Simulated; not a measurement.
**CO on Cu (Copper) (311)**

This session takes Cu (Copper) and sets out to prepare the clean (311) slab, then find where and how strongly CO adsorbs.

Computed with an electronic-structure code (DFT PBE+D3(BJ), scalar-relativistic, plane waves, PAW, unless a step's input says otherwise).

1 further run of the same task is left out (set aside as unsound or not needed). Runs told in other sessions of the task aren't counted.

## Step 1: The structure to begin with

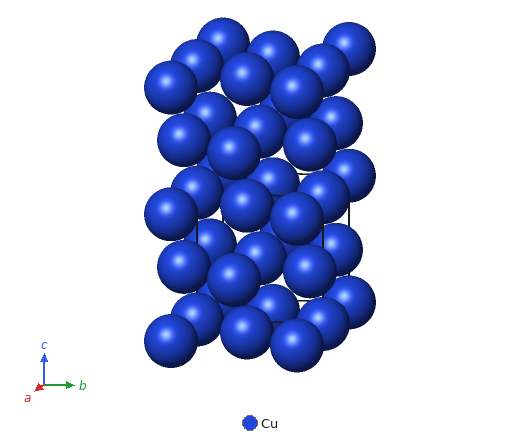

The starting structure, seen slightly off an axis (copper blue). 2×1×2 cells are drawn. Atoms on the faces are drawn again on the opposite ones. The cell drawn here is the conventional one.

Structure file:

```xyz
1
Lattice="0.0000 1.7817 1.7817 1.7817 0.0000 1.7817 1.7817 1.7817 0.0000" Properties=species:S:1:pos:R:3 pbc="T T T"
Cu    0.0000    0.0000    0.0000
```

This cell was relaxed beforehand with the same method: volume 11.31 Å³/atom, gap on the mesh none (metal).

## Step 2: The slab

Miller indices refer to the conventional cell of the relaxed bulk, Fm-3m (No. 225): a = 3.563 Å, b = 3.563 Å, c = 3.563 Å, α = 90.00°, β = 90.00°, γ = 90.00°.

A (311) slab, 6.4 Å thick as cut, with 17 Å of vacuum, in a 2×2 surface cell; its outer planes are Cu (top) and Cu (bottom).

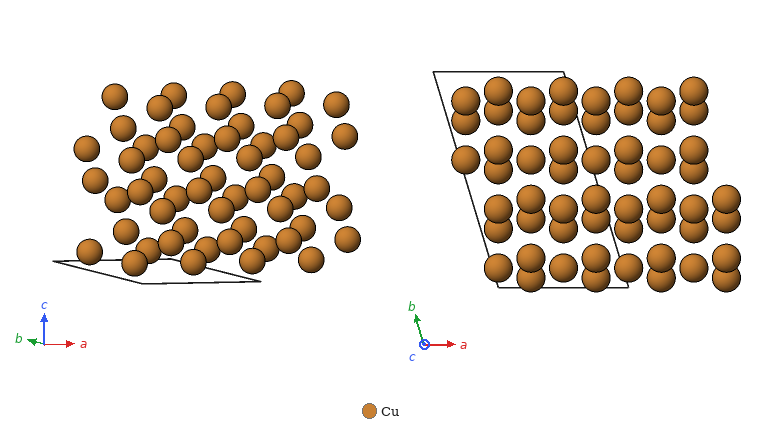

The slab as cut, seen from the side (left, normal up) and from above (right); copper orange. 2×1 surface cells are drawn, with atoms on the cell's edges repeated; the outline under the slab is one cell, and the vacuum is left out.

## Step 3: Relaxing the clean slab

The input, input.yaml:

```yaml
crystal:
  lattice:
    - [5.0393683997, 0.0, 0.0]
    - [-2.5196841998, 8.356847081, 0.0]
    - [0.0, 0.0, 23.4463817167]
  atoms:
    - { symbol: Cu, position: [0.1363636364, 0.7727272727, 0.362529285] }
    - { symbol: Cu, position: [0.1363636364, 0.2727272727, 0.362529285] }
    - { symbol: Cu, position: [0.6363636364, 0.7727272727, 0.362529285] }
    - { symbol: Cu, position: [0.6363636364, 0.2727272727, 0.362529285] }
    - { symbol: Cu, position: [0.2727272727, 0.5454545455, 0.4083528567] }
    - { symbol: Cu, position: [0.2727272727, 0.0454545455, 0.4083528567] }
    - { symbol: Cu, position: [0.7727272727, 0.5454545455, 0.4083528567] }
    - { symbol: Cu, position: [0.7727272727, 0.0454545455, 0.4083528567] }
    - { symbol: Cu, position: [0.4090909091, 0.3181818182, 0.4541764283] }
    - { symbol: Cu, position: [0.4090909091, 0.8181818182, 0.4541764283] }
    - { symbol: Cu, position: [0.9090909091, 0.3181818182, 0.4541764283] }
    - { symbol: Cu, position: [0.9090909091, 0.8181818182, 0.4541764283] }
    - { symbol: Cu, position: [0.5454545455, 0.0909090909, 0.5] }
    - { symbol: Cu, position: [0.5454545455, 0.5909090909, 0.5] }
    - { symbol: Cu, position: [0.0454545455, 0.0909090909, 0.5] }
    - { symbol: Cu, position: [0.0454545455, 0.5909090909, 0.5] }
    - { symbol: Cu, position: [0.6818181818, 0.8636363636, 0.5458235717] }
    - { symbol: Cu, position: [0.6818181818, 0.3636363636, 0.5458235717] }
    - { symbol: Cu, position: [0.1818181818, 0.8636363636, 0.5458235717] }
    - { symbol: Cu, position: [0.1818181818, 0.3636363636, 0.5458235717] }
    - { symbol: Cu, position: [0.8181818182, 0.6363636364, 0.5916471433] }
    - { symbol: Cu, position: [0.8181818182, 0.1363636364, 0.5916471433] }
    - { symbol: Cu, position: [0.3181818182, 0.6363636364, 0.5916471433] }
    - { symbol: Cu, position: [0.3181818182, 0.1363636364, 0.5916471433] }
    - { symbol: Cu, position: [0.9545454545, 0.4090909091, 0.637470715] }
    - { symbol: Cu, position: [0.9545454545, 0.9090909091, 0.637470715] }
    - { symbol: Cu, position: [0.4545454545, 0.4090909091, 0.637470715] }
    - { symbol: Cu, position: [0.4545454545, 0.9090909091, 0.637470715] }
basis:
  ecutwfc: 420
kpoints:
  mp_grid: { grid: [6, 4, 1] }
hamiltonian:
  xc: pbe
  dispersion: d3bj
scf:
  occupations: { method: gaussian, width: 0.1 }
output:
  forces: true
  eigenvalues: true
  write_density: true
  write_potential: true
  elf: true
  volumetric_format: npy
relax:
  adjacent_minimum: "off"
  f_tol: 0.03
  max_steps: 70
  constraints: [{ sites: [0, 1, 2, 3, 4, 5, 6, 7, 8, 9, 10, 11] }]
efield:
  axis: 3
  dipole_correction: true
```

Command:

```bash
$ dft run input.yaml --threads 8 --pin off --max-ram 22528MiB --backend cpu --events-out ev --progress --plain --runs-dir out
```

What it wrote:

```text
Warning: crystal.symmetry: narrowed to the stabiliser of the k-point mesh — unitary ops 8 → 4; excluded 4 operations that carry a point of the 6×4×1 mesh (shift [0, 0, 0]) off the mesh (the run samples exactly the mesh kpoints.mp_grid names, as under crystal.symmetry.detect: false, and its converged state has the mesh's symmetry, not the crystal's; ε∞, the Born charges and the force constants of a linear response (`dielectric:` by the response, `phonons.method: dfpt`) are averaged over those of the crystal's operations that the state keeps within a tolerance, where `mesh_tensors`, `unaveraged_element` or `gamma_mean_max_change_ev_ang2` stands beside them; a row that `dielectric.field_direction` solves alone is averaged likewise, with nothing beside; a Γ-centred mesh of equal divisions is mapped onto itself by every operation and keeps the whole group, as does a half-shifted one under kpoints.further_shifts: images)
Warning: RAYON_NUM_THREADS=8 ignored (pool sized by the plan → 8); use --threads N
Engine: dft, aarch64-unknown-linux-gnu
Pseudopotentials: kind: paw
Pseudopotential: Cu, paw, valence charge 19, recommended cutoff 420 eV (normal), Cu.paw
Functional definition: PBE
  parameter kappa = 0.804
  parameter beta = 0.06672455060314922
  exchange = pbe_x(kappa = kappa, mu = beta*pi^2/3)
  correlation = pbe_c(beta = beta)
Crystal: 28 atoms, lattice volume = 987.403 Å³
Basis set: ecut = 420 eV, 19325 PW (Γ), exchange–correlation on 72×120×320 points (8 copies of the dense FFT grid, shifted against one another)
Bands: 320, of which v1, the nominal top of the filled ones, is band 266 counted from 1 (265 counted from 0)
Symmetry: 4 space group operations
k-points: 14 of 24 (time reversal used)
Non-local potential: Cu, projectors of the file, l = 0: 3, l = 1: 2, l = 2: 3, l = 3: 1
PAW form: soft (Blöchl's): semilocal exchange-correlation on the pseudo side does not see the compensation charge
PAW one-centre angular grid: Cu, 590 points (default); XC on 64 Gauss nodes
Initial density: superposition of atomic densities (neutral atoms: chi_scale 0, normalization atom), corrected by the library's trained network
Initial wavefunctions: pseudopotential atomic-orbital guess
Functional: x = pbe(κ = 0.804, μ = 0.2195149727645171), c = pbe(β = 0.06672455060314922)
SCF iter   1: F=—  HF=-185507.992217 eV  |F-HF|=—  |Δ(HF+E_count)|=         —  Δρ=1.43e-3  dr2=1.41e-1  ethr=1.77e-3  p=0.000 e·Å  D=2.14e-13 V/Å  ΔV_dip=-0.00 eV  dr2_dipole=2.81e-8  V_vac-E_F(+/−)=4.29/4.29 eV  ⟨swp⟩=6.7  Hψ=17937  notcnv=0  defer=353
efield: sawtooth ramp at fractional position 0.9500 (placed from the atoms, in the widest stretch of the axis that holds none; the zero of the levels goes with the place), width 0.1000; the density the first Hamiltonian is built on has a dipole p = 0.000 e·Å; the dipole correction subtracts the counter field D = 2.14e-13 V/Å, which shifts the + side's vacuum level by -0.00 eV against the − side's; the planar-averaged density in the ramp window peaks in size at 6.3e-6 e/Å³
preconditioner: auto → LDOS  [metal: Δε(μ)=0.014 eV  Ē_g=8.044 eV  σ=0.100 eV  W_gap=0.08  n_scr=236 (ndim 8)  ℏωp=20.7 eV  f_vac=0.622  D(μ)=11.82/eV (n_scr^D=48)  β→1.0]
SCF iter   2: F=—  HF=-185508.043334 eV  |F-HF|=—  |Δ(HF+E_count)|=   5.11e-2  Δρ=3.87e-3  dr2=9.10e-2  ethr=2.64e-5  p=0.000 e·Å  D=2.47e-6 V/Å  ΔV_dip=-0.00 eV  dr2_dipole=8.95e-12  V_vac-E_F(+/−)=4.41/4.41 eV  ⟨swp⟩=2.6  Hψ=9048  notcnv=0  defer=493
SCF iter   3: F=—  HF=-185508.025414 eV  |F-HF|=—  |Δ(HF+E_count)|=   1.79e-2  Δρ=5.09e-4  dr2=3.49e-3  ethr=1.71e-5  p=-0.000 e·Å  D=-2.09e-6 V/Å  ΔV_dip=0.00 eV  dr2_dipole=2.09e-8  V_vac-E_F(+/−)=4.41/4.41 eV  ⟨swp⟩=2.0  Hψ=5923  notcnv=0  defer=493
SCF iter   4: F=—  HF=-185508.025832 eV  |F-HF|=—  |Δ(HF+E_count)|=   4.18e-4  Δρ=6.74e-4  dr2=4.52e-3  ethr=6.56e-7  p=-0.000 e·Å  D=-1.45e-6 V/Å  ΔV_dip=0.00 eV  dr2_dipole=1.37e-8  V_vac-E_F(+/−)=4.42/4.42 eV  ⟨swp⟩=2.9  Hψ=7834  notcnv=0  defer=493
SCF iter   5: F=—  HF=-185508.025579 eV  |F-HF|=—  |Δ(HF+E_count)|=   2.53e-4  Δρ=3.48e-4  dr2=8.32e-4  ethr=6.56e-7  p=-0.000 e·Å  D=-5.20e-7 V/Å  ΔV_dip=0.00 eV  dr2_dipole=2.79e-8  V_vac-E_F(+/−)=4.44/4.44 eV  ⟨swp⟩=2.0  Hψ=5910  notcnv=0  defer=493
SCF iter   6: F=—  HF=-185508.025499 eV  |F-HF|=—  |Δ(HF+E_count)|=   7.96e-5  Δρ=8.46e-5  dr2=5.84e-5  ethr=1.56e-7  p=-0.000 e·Å  D=-1.27e-7 V/Å  ΔV_dip=0.00 eV  dr2_dipole=8.29e-11  V_vac-E_F(+/−)=4.45/4.45 eV  ⟨swp⟩=2.1  Hψ=5854  notcnv=0  defer=493
SCF iter   7: F=-185508.025541 eV  HF=-185508.025528 eV  |F-HF|=1.23e-5  |Δ(HF+E_count)|=   2.90e-5  Δρ=3.77e-5  dr2=1.08e-5  ethr=4.23e-9  p=-0.000 e·Å  D=-1.10e-6 V/Å  ΔV_dip=0.00 eV  dr2_dipole=3.87e-9  V_vac-E_F(+/−)=4.45/4.45 eV  ⟨swp⟩=25.1  Hψ=54202  notcnv=0
SCF 1 converged in 7 iterations: F = -185508.025541 eV  dr2 = 1.08e-5
relax step   1: F+E_penalty+E_count = -185508.02554077 eV  Δ(F+E_penalty+E_count) = +0.000e0 eV  max|allowed force component| = 3.521e-1 eV/Å  Δτ_max = 0.0000 Å  (7 SCF iters, dr2 threshold 2.25e-5 eV, accepted)
[... 12 lines left out ...]
relax step   2: F+E_penalty+E_count = -185508.07273811 eV  Δ(F+E_penalty+E_count) = -4.720e-2 eV  max|allowed force component| = 2.455e-1 eV/Å  Δτ_max = 0.0286 Å  (6 SCF iters, dr2 threshold 7.75e-6 eV, accepted)
[... 25 lines left out ...]
relax step   4: F+E_penalty+E_count = -185508.11528444 eV  Δ(F+E_penalty+E_count) = -3.607e-6 eV  max|allowed force component| = 9.610e-3 eV/Å  Δτ_max = 0.0000 Å  (7 SCF iters, accepted)
SCF converged after 7 iterations
Free energy (F): -185508.115284 eV
Harris-Foulkes:  -185508.115284 eV  (|F-HF|=2.39e-9)
Internal energy: -185508.057139 eV  (E = F + TS)
E sigma→0 (E₀):  -185508.086212 eV
Entropy (-TS):   -0.058145 eV (-2.077 meV/atom)
Fermi energy:    2.679231 eV
Dipole field:    D = -0.002675 V/Å  (p = -0.014597 e·Å, saw-weighted, corrected)
Work function:   Φ+ = 4.5084 eV   Φ− = 4.4457 eV
Levels:          The Fermi level and band energies are counted from a zero that moves with the ramp; work functions are not
--- Per-component energies (eV) ---
  E_band       = -17492.760418
  E_kinetic    = 8399.259065
  E_local      = -1210446.794039  (includes V_loc(G=0)·N_el)
  E_nonlocal   = 10953.123192
  E_hartree    = 594767.001762
  E_xc         = -2493.991215
  E_vxc        = -3216.990626  (∫ρ·V_xc dr)
  E_paw        = -46595.107406  (= ΣΔE_a)
  E_vpaw       = -12715.391192  (= ΣTr[D̂ρ^β])
  E_aug_tail   = 0.007434  (compensation charges beyond the density's cutoff)
  E_efield     = 0.000020  (sawtooth field / dipole correction)
  E_vefield    = 0.022662  (∫n·V_field dr)
  E_ewald      = 459920.317111
  E_disp       = -11.873062  (pairwise vdW)
  E_smearing   = -0.058145  (= −TS)
  E_closure    = -0.000000  (closes the sum)
  Σ components = -185508.115284   (vs F -185508.115284, Δ=0.00e0)
--- Forces (eV/Å), atoms counted from 1 ---
  atom   1  Cu    -0.00248467    -0.00065366     0.30028596
  atom   2  Cu    -0.00248467    -0.00065366     0.30028596
  atom   3  Cu    -0.00248467    -0.00065366     0.30028596
  atom   4  Cu    -0.00248467    -0.00065366     0.30028596
  atom   5  Cu     0.00009504     0.02067498    -0.25926093
  atom   6  Cu     0.00009504     0.02067498    -0.25926093
  atom   7  Cu     0.00009504     0.02067498    -0.25926093
  atom   8  Cu     0.00009504     0.02067498    -0.25926093
  atom   9  Cu     0.00218157    -0.01539749    -0.05206299
  atom  10  Cu     0.00218157    -0.01539749    -0.05206299
  atom  11  Cu     0.00218157    -0.01539749    -0.05206299
  atom  12  Cu     0.00218157    -0.01539749    -0.05206299
  atom  13  Cu    -0.00015827    -0.00906416     0.00233451
  atom  14  Cu    -0.00015827    -0.00906416     0.00233451
  atom  15  Cu    -0.00015827    -0.00906416     0.00233451
  atom  16  Cu    -0.00015827    -0.00906416     0.00233451
  atom  17  Cu     0.00039292    -0.00149115    -0.00715995
  atom  18  Cu     0.00039292    -0.00149115    -0.00715995
  atom  19  Cu     0.00039292    -0.00149115    -0.00715995
  atom  20  Cu     0.00039292    -0.00149115    -0.00715995
  atom  21  Cu    -0.00034805     0.00235661     0.00960951
  atom  22  Cu    -0.00034805     0.00235661     0.00960951
  atom  23  Cu    -0.00034805     0.00235661     0.00960951
  atom  24  Cu    -0.00034805     0.00235661     0.00960951
  atom  25  Cu     0.00032135     0.00357841     0.00625006
  atom  26  Cu     0.00032135     0.00357841     0.00625006
  atom  27  Cu     0.00032135     0.00357841     0.00625006
  atom  28  Cu     0.00032135     0.00357841     0.00625006
  max |Σ_I F_I| component: 1.52e-5 eV/Å
--- Band table (eV; the first three rows and the last of 14) ---
[... 4 lines left out ...]
--- Relaxed structure (4 steps of the walk, 4 accepted, 0 SCFs on fresh bases) ---
  F+E_penalty+E_count = -185508.11528444 eV   max|allowed force component| = 9.610e-3 eV/Å
  atoms:
    - { symbol: Cu, position: [0.13636363634999996, 0.7727272727, 0.362529285] }
    - { symbol: Cu, position: [0.13636363635, 0.2727272727, 0.362529285] }
    - { symbol: Cu, position: [0.63636363635, 0.7727272727, 0.362529285] }
    - { symbol: Cu, position: [0.6363636363500002, 0.2727272727, 0.362529285] }
    - { symbol: Cu, position: [0.27272727275, 0.5454545455000002, 0.4083528567] }
    - { symbol: Cu, position: [0.27272727275, 0.0454545455, 0.4083528567] }
    - { symbol: Cu, position: [0.7727272727500001, 0.5454545455, 0.4083528567] }
    - { symbol: Cu, position: [0.7727272727500001, 0.0454545455, 0.4083528567] }
    - { symbol: Cu, position: [0.4090909091, 0.31818181819999997, 0.45417642830000005] }
    - { symbol: Cu, position: [0.4090909091, 0.8181818182, 0.45417642830000005] }
    - { symbol: Cu, position: [0.9090909091000001, 0.3181818182, 0.45417642830000005] }
    - { symbol: Cu, position: [0.9090909091000001, 0.8181818181999999, 0.45417642830000005] }
    - { symbol: Cu, position: [0.5445859952426977, 0.0888475540145666, 0.5013694647596588] }
    - { symbol: Cu, position: [0.5445859952426977, 0.5888475540145667, 0.5013694647596588] }
    - { symbol: Cu, position: [0.044585995242697685, 0.08884755401456661, 0.5013694647596588] }
    - { symbol: Cu, position: [0.04458599524269771, 0.5888475540145666, 0.5013694647596588] }
    - { symbol: Cu, position: [0.6795283050888699, 0.85847261581079, 0.5466598267322752] }
    - { symbol: Cu, position: [0.6795283050888699, 0.35847261581079, 0.5466598267322752] }
    - { symbol: Cu, position: [0.17952830508886994, 0.85847261581079, 0.5466598267322752] }
    - { symbol: Cu, position: [0.17952830508886997, 0.35847261581079004, 0.5466598267322752] }
    - { symbol: Cu, position: [0.8166775966989073, 0.6325921630176903, 0.5953805992260971] }
    - { symbol: Cu, position: [0.8166775966989073, 0.13259216301769017, 0.5953805992260971] }
    - { symbol: Cu, position: [0.31667759669890727, 0.6325921630176903, 0.5953805992260971] }
    - { symbol: Cu, position: [0.31667759669890727, 0.1325921630176902, 0.5953805992260971] }
    - { symbol: Cu, position: [0.9528020735829561, 0.40439760754532017, 0.6362774823989734] }
    - { symbol: Cu, position: [0.9528020735829561, 0.9043976075453202, 0.6362774823989734] }
    - { symbol: Cu, position: [0.452802073582956, 0.4043976075453201, 0.6362774823989734] }
    - { symbol: Cu, position: [0.45280207358295604, 0.9043976075453202, 0.6362774823989734] }
```

It took 9.2 min on 8 threads of Arm Neoverse V1, shared host; peak memory 11 GiB.

Step by step:

| step | energy from step 1 (eV/cell) | largest force component (eV/Å) |
| --- | --- | --- |
| 1 | 0.0000 | 0.3521 |
| 2 | -0.0472 | 0.2455 |
| 3 | -0.0897 | 0.0097 |
| 4 | -0.0897 | 0.0096 |

Step 1 is the start.

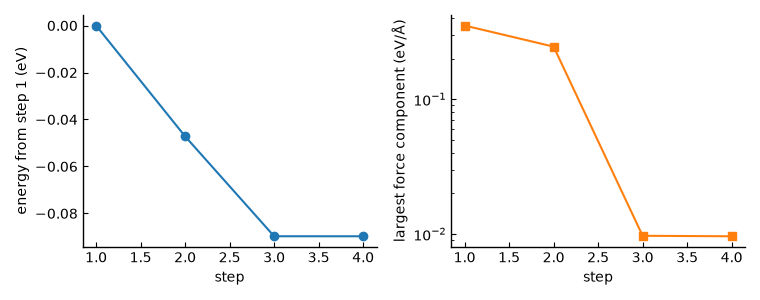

Energy and largest force along the relaxation.

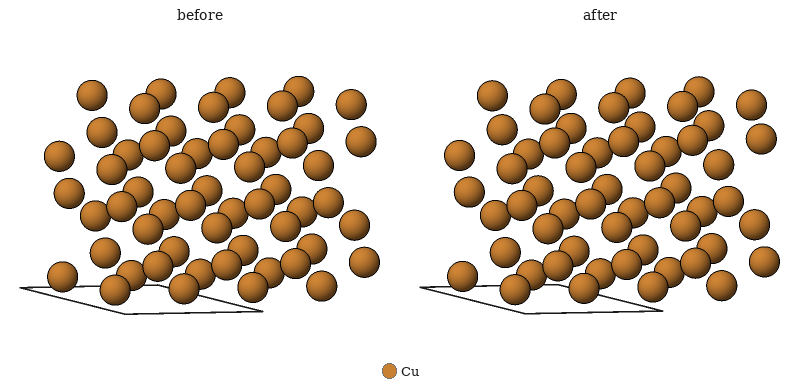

Before and after, at one scale.

A dipole layer in the vacuum cancels the field that periodic copies would set up if the slab's two faces differ.

Atoms 1, 2, 3, 4, 5, 6, 7, 8, 9, 10, 11, 12 (counted from 1; the input counts from 0) are held at their places.

From the log: work function 4.51 eV (top face), 4.45 eV (bottom face); dipole along +c -0.015 e·Å per cell.

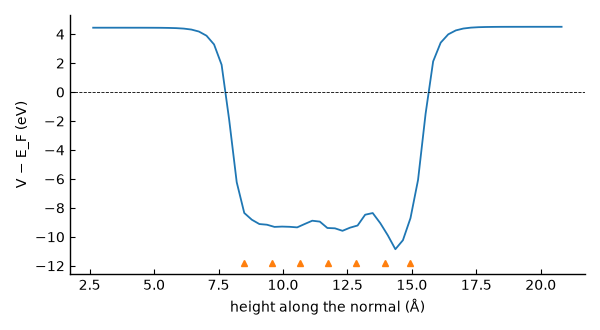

Plane-averaged electrostatic potential energy of an electron across the slab, counted from the Fermi level; triangles mark the atomic planes. The flat parts are the vacuum levels.

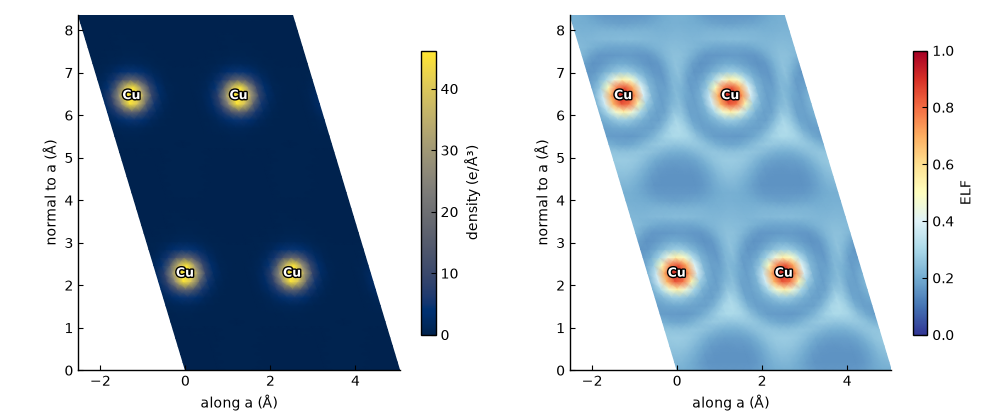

Density (left) and ELF (right) in a lattice plane of the grid's cell (edges 5.04 and 8.73 Å, at 0.363 of the third edge), which holds Cu. Only atoms in the plane are labelled; the density scale stops at 46.21 e/Å³. Both are smooth fields of the valence electrons: close to the nuclei they are not physical.

(Continued in part 2 of 4.)
